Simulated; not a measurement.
SbAs (slab)

```
CELL_PARAMETERS angstrom
3.82359 0.00000 0.00000
-1.91180 3.31133 0.00000
0.00000 0.00000 20.53901
ATOMIC_POSITIONS crystal
Sb 0.33333 0.66667 0.21910
As 0.66667 0.33333 0.29311
Sb 0.66667 0.50000 0.47672
As 0.33333 0.83333 0.55073
```

Level of theory: DFT PBE+D3(BJ), scalar-relativistic, plane waves, PAW.

In a PAW calculation such maps are meaningful between the atoms, not at the nuclei.

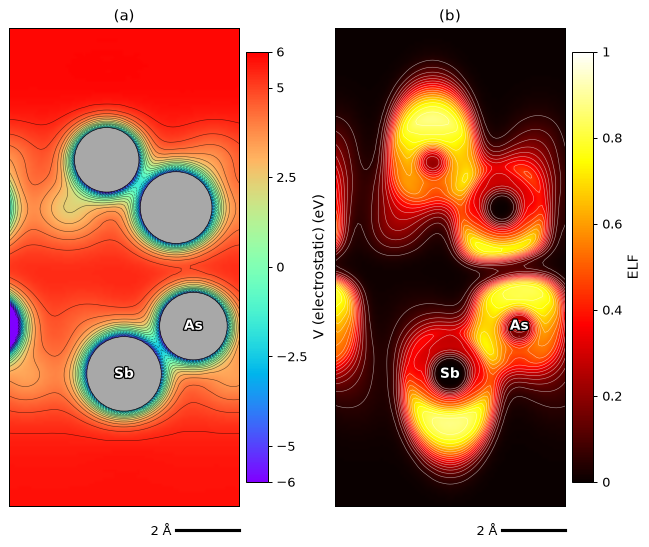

Figure 1. (a) electrostatic potential energy of an electron; (b) ELF on the (110) plane of the calculation cell, a cut from vacuum to vacuum. Grey discs cover the atomic cores in the potential map.

Question: Read the bonding off the picture.

Answer:
- The plane passes through Sb and As nuclei.
- Atoms just off the plane (Sb, 0.3 Å away and As, 0.3 Å away) can leave unmarked features too.
- Sb–As (2.68 Å): the ELF peaks at about 0.75 between the atoms.
- The ELF also peaks beside Sb and As, away from the bonds: lone-pair regions.
- Outside the cores the potential energy rises away from the atoms and is highest in the vacuum; its zero is arbitrary.

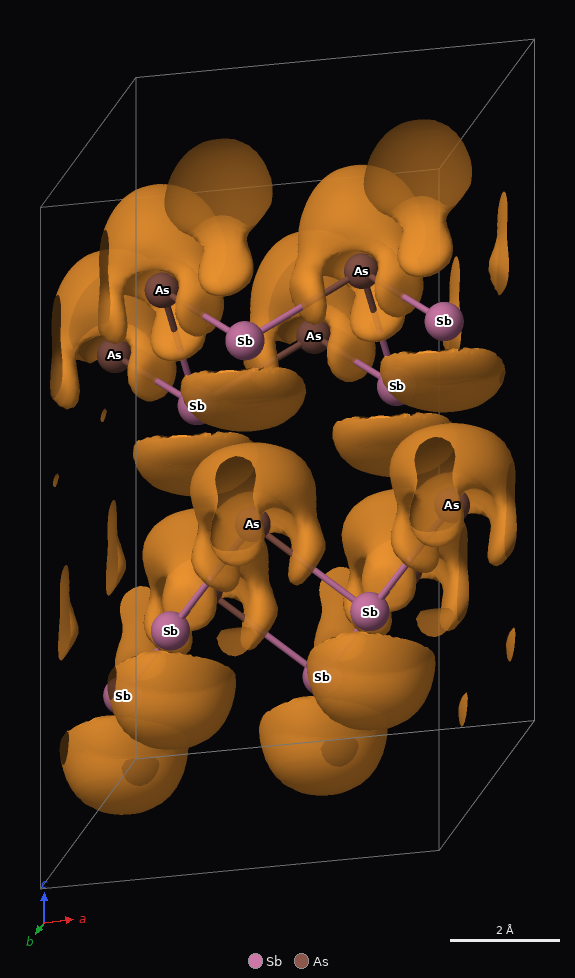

Figure 2. Isosurface of the ELF at 0.65 (orange), seen at an oblique angle. Core shells and regions of very low density are left out. Sticks mark near contacts.

Question: Where are the electrons localised?

Answer: The surface consists of two regions on As in which the atom's valence shell and bonds are merged and two lobes on Sb, pointing away from the bonds (lone pairs), counted in one cell of 4 atoms. Counts are for one cell; the picture repeats the cell along the surface.

Question: Does the calculation give a band gap?

Answer: It is gapped, with a Kohn–Sham gap of 1.0 eV on the k-point mesh (the band edges may lie off the mesh, which would make the gap smaller).

The PBE+D3(BJ) relaxation behind this (4 atoms in its input) took 2.1 min of wall time on one thread of Intel Xeon Platinum 8488C (Sapphire Rapids), with a peak memory of 0.68 GiB. Command: `dft run input.yaml --threads 1 --pin off --max-ram 3072MiB --backend cpu --events-out ev --progress --plain --runs-dir out`. The host was shared, so the time is rough. The program was a development build.
